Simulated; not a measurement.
# Geometry relaxation of H2O

System: H2O.
Method: RKS PBE0-D4/def2-TZVP.

Figures and captions count atoms from 1; the log counts them from 0 in places.

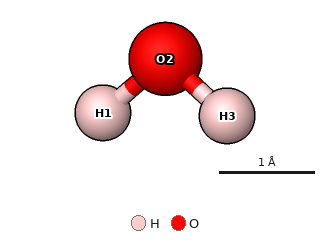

**Figure 1.** The structure as given in the input (ball-and-stick view, seen at a tilt; atoms are numbered from 1 in the order of the input). Bond lengths as drawn: H–O 0.96 to 0.97 Å.

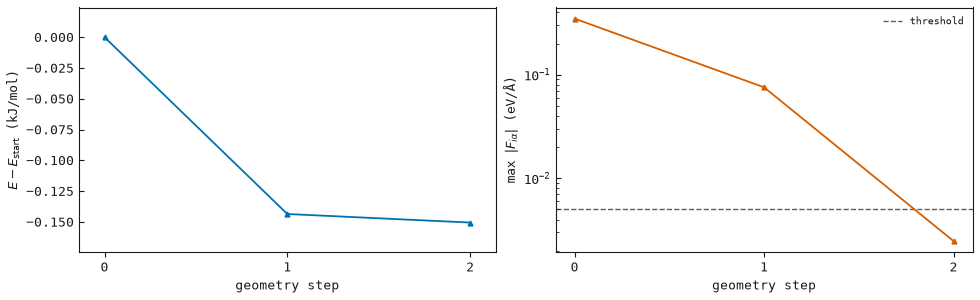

**Figure 2.** Progress of the relaxation, step by step (the first geometry is step 0 here and step 1 in the log). Over 2 geometry steps the energy falls by 0.15 kJ/mol. The largest force component goes from 0.35 to 0.0025 eV/Å. The largest move after the best rigid fit is that of H1, 0.006 Å. Largest moves by element: H 0.006 Å, O 0.003 Å. Among the contacts that change: H1–O2 0.967 → 0.960 Å. (Atoms are counted from 1 in the order of the input.)

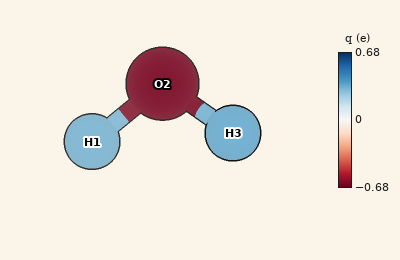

**Figure 3.** Mulliken charges, as the colour of each atom (ball-and-stick view, seen at an oblique angle; atoms are numbered from 1 in the order of the input; Mulliken charges depend strongly on the basis). By element: H +0.32 and O −0.65 e.

The input and output of the run follow.

The input:
```yaml
crystal:
  periodic: [false, false, false]
  atoms:
    - {symbol: H, position_ang: [1.197252, -0.953106, -0.920724]}
    - {symbol: O, position_ang: [1.138233, -0.428545, -1.730951]}
    - {symbol: H, position_ang: [0.920382, -1.055543, -2.424027]}
basis:
  gaussian: {orbitals: def2-TZVP}
hamiltonian: {xc: pbe0, dispersion: d4}
relax: {f_tol: 0.005, max_steps: 200}
```

Launch command:
```bash
dft run in.yaml --threads 4 --pin off --events-out ev --progress --plain --max-ram 9574MiB
```

The program's output:
```
Functional definition: PBE0
  name "PBE0"
  cite "Adamo & Barone, J. Chem. Phys. 110, 6158 (1999) doi:10.1063/1.478522"
  cite "Perdew, Burke & Ernzerhof, Phys. Rev. Lett. 77, 3865 (1996) doi:10.1103/PhysRevLett.77.3865"
  parent pbe
  parameter a = 0.25
  parameter kappa = 0.804
  parameter beta = 0.06672455060314922
  exchange = (1 - a)*pbe_x(kappa = kappa, mu = beta*pi^2/3) + a*exact_x
  correlation = pbe_c(beta = beta)
239 factors; their error is unknown
mean field evaluation 1: about -2074.4259 eV, gradient 5.0e1 eV
mean field evaluation 2: about -2069.5779 eV, gradient 7.3e1 eV
mean field evaluation 4: about -2078.3279 eV, gradient 1.7e-1 eV
mean field evaluation 8: about -2078.3314 eV, gradient 2.6e-1 eV
mean field -2078.33150671 eV, -76.3772741281 hartree, gradient 1.8e-5 eV, S^2 0.000000; 0 other end points of the search recorded, 0 dependent functions left out
the calculation of the forces begins
reference -2078.33152080 eV, -76.3772746455 hartree; 5, 5 occupied and 38, 38 virtual orbitals, 239 factors
relax step   1: F+E_penalty+E_count = -2078.33577221 eV  Δ(F+E_penalty+E_count) = +0.000e0 eV  max|allowed force component| = 3.480e-1 eV/Å  Δτ_max = 0.0000 Å  (23 SCF iters, accepted)
these checks for a lower state are left out or cut short: starts, cluster_reference, orbital_swaps, neighbouring_geometries, increment
239 factors; their error is unknown
mean field evaluation 16: about -2078.3291 eV, gradient 4.8e-1 eV
mean field -2078.33300246 eV, -76.3773290956 hartree, gradient 1.2e-5 eV, S^2 0.000000; 0 other end points of the search recorded, 0 dependent functions left out
the calculation of the forces begins
reference -2078.33301648 eV, -76.3773296108 hartree; 5, 5 occupied and 38, 38 virtual orbitals, 239 factors
relax step   2: F+E_penalty+E_count = -2078.33726004 eV  Δ(F+E_penalty+E_count) = -1.488e-3 eV  max|allowed force component| = 7.555e-2 eV/Å  Δτ_max = 0.0045 Å  (27 SCF iters, accepted)
these checks for a lower state are left out or cut short: starts, cluster_reference, orbital_swaps, neighbouring_geometries, increment
239 factors; their error is unknown
mean field -2078.33307652 eV, -76.3773318173 hartree, gradient 1.2e-5 eV, S^2 0.000000; 0 other end points of the search recorded, 0 dependent functions left out
the calculation of the forces begins
reference -2078.33309052 eV, -76.3773323320 hartree; 5, 5 occupied and 38, 38 virtual orbitals, 239 factors
relax step   3: F+E_penalty+E_count = -2078.33733249 eV  Δ(F+E_penalty+E_count) = -7.245e-5 eV  max|allowed force component| = 2.476e-3 eV/Å  Δτ_max = 0.0014 Å  (27 SCF iters, accepted)
239 factors; their error is unknown
mean field evaluation 32: about -2078.3295 eV, gradient 2.5e-1 eV
mean field -2078.33307652 eV, -76.3773318173 hartree, gradient 1.2e-5 eV, S^2 0.000000; 1 other end points of the search recorded, 0 dependent functions left out
the calculation of the forces begins
reference -2078.33309052 eV, -76.3773323320 hartree; 5, 5 occupied and 38, 38 virtual orbitals, 239 factors
Total energy: -2078.33734649 eV, -76.3774887360 hartree
Atom 0 at     1.196353    -0.952439    -0.926504 Å, force     0.000165     0.001311    -0.000223 eV/Å
Atom 1 at     1.138676    -0.428541    -1.728404 Å, force    -0.000311    -0.002476     0.000427 eV/Å
Atom 2 at     0.920839    -1.056214    -2.420794 Å, force     0.000146     0.001165    -0.000204 eV/Å
Dipole moment:    -0.059051    -0.424586     0.040376 e Å
```

Trajectory as extended XYZ (Å, eV, eV/Å), 3 frames, from step=1 to step=3:
```
3
Properties=species:S:1:pos:R:3:forces:R:3 step=1 energy=-2078.33577
H     1.1973   -0.9531   -0.9207   -0.0316   0.1854  -0.3480
O     1.1382   -0.4285   -1.7310    0.0298  -0.1649   0.3192
H     0.9204   -1.0555   -2.4240    0.0018  -0.0206   0.0288
3
Properties=species:S:1:pos:R:3:forces:R:3 step=2 energy=-2078.33726
H     1.1966   -0.9525   -0.9251   -0.0072   0.0380  -0.0756
O     1.1386   -0.4287   -1.7289    0.0072  -0.0309   0.0691
H     0.9207   -1.0560   -2.4217    0.0000  -0.0071   0.0065
3
Properties=species:S:1:pos:R:3:forces:R:3 step=3 energy=-2078.33733
H     1.1964   -0.9524   -0.9265    0.0002   0.0013  -0.0002
O     1.1387   -0.4285   -1.7284   -0.0003  -0.0025   0.0004
H     0.9208   -1.0562   -2.4208    0.0001   0.0012  -0.0002
```

Summary:

| quantity | value |
| --- | --- |
| outcome | converged |
| total energy | −2078.3373 eV |
| mean-field energy | −2078.3331 eV |
| dispersion energy | −0.0043 eV |
| SCF solution under orbital rotations | stable |
| largest force (length of the vector) at the end | 0.003 eV/Å |
| dipole moment | 2.07 D |
| hardware | 4 threads of Arm Neoverse V2, 23 GiB of memory available, shared host |
| peak memory | 0.44 GiB |

The PBE0-D4/def2-TZVP relaxation behind this (3 atoms in its input) took 0.45 s (wall time) on 4 threads of Arm Neoverse V2. The machine was shared, and the program was a development build.
